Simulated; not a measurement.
The input:

```
crystal:
  lattice:
    - [5.8285242583, 0.0, 0.0]
    - [0.0, 5.8285242583, 0.0]
    - [0.0, 0.0, 3.12104205]
  atoms:
    - { symbol: Cr, position: [0.5, 0.5, 0.0] }
    - { symbol: Cr, position: [0.0, 0.0, 0.0] }
    - { symbol: B, position: [0.6142235995, 0.1142235995, 0.0] }
    - { symbol: B, position: [0.3857764005, 0.8857764005, 0.0] }
    - { symbol: B, position: [0.1142235995, 0.3857764005, 0.0] }
    - { symbol: B, position: [0.8857764005, 0.6142235995, 0.0] }
    - { symbol: Mo, position: [0.1768650039, 0.6768650039, 0.5] }
    - { symbol: Mo, position: [0.8231349961, 0.3231349961, 0.5] }
    - { symbol: Mo, position: [0.6768650039, 0.8231349961, 0.5] }
    - { symbol: Mo, position: [0.3231349961, 0.1768650039, 0.5] }
basis:
  ecutwfc: 500
kpoints:
  mp_grid: { grid: [8, 8, 12] }
  band_path:
    path:
      - [[0.0, 0.0, 0.0], [0.0, 0.5, 0.0], [0.5, 0.5, 0.0], [0.0, 0.0, 0.0], [0.0, 0.0, 0.5], [0.0, 0.5, 0.5], [0.5, 0.5, 0.5], [0.0, 0.0, 0.5]]
      - [[0.0, 0.5, 0.0], [0.0, 0.5, 0.5]]
      - [[0.5, 0.5, 0.0], [0.5, 0.5, 0.5]]
    npoints: 14
hamiltonian:
  xc: r2scan
scf:
  occupations: { method: gaussian, width: 0.1 }
  n_extra_bands: 25
output:
  forces: true
  stress: true
  eigenvalues: true
  populations: true
  dos: { projected: true, de: 0.02, nscf_kmesh: { grid: [10, 10, 15] } }
  bader: true
  write_density: true
  write_potential: true
  elf: true
  volumetric_format: npy
```

Run as:
```bash
dft run input.yaml --threads 1 --pin off --max-ram 2560MiB --backend cpu --events-out ev --progress --plain --runs-dir out
```

What does the calculation give for the electronic structure? The path is Γ–X–M–Γ–Z–R–A–Z|X–R|M–A.

A metal: 4 bands cross the Fermi level along this path. At M the nearest levels lie 0.28 eV below and 0.40 eV above the Fermi level. The density of states at the Fermi level is about 5.7 per eV and cell (mean within 0.25 eV), or 0.57 per atom. By projected weight, the states within 0.3 eV of the Fermi level are Cr 3d (45 %) and Mo 4d (45 %).

The run has no spin polarisation, so a magnetic state may lie lower.

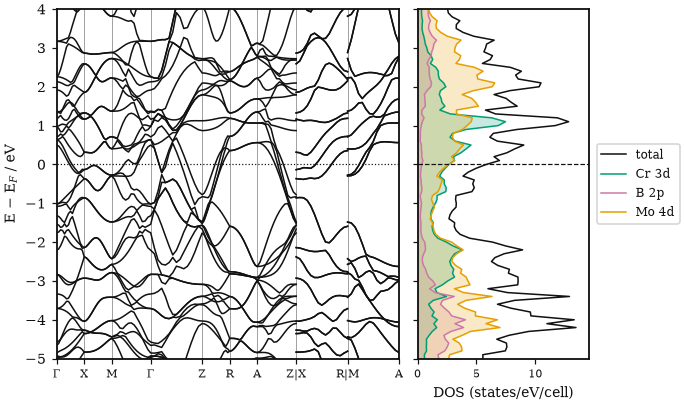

Band structure and density of states. Energies are counted from the Fermi level. The partial curves are projected on Löwdin-orthogonalised atomic shells.

Run time: the r2SCAN single point behind this (10 atoms in its input) took 2.9 min of wall time on one thread of Intel Xeon 6975P-C (Granite Rapids), with a peak memory of 1.4 GiB. The host was shared, so the time is rough. The program was a development build.
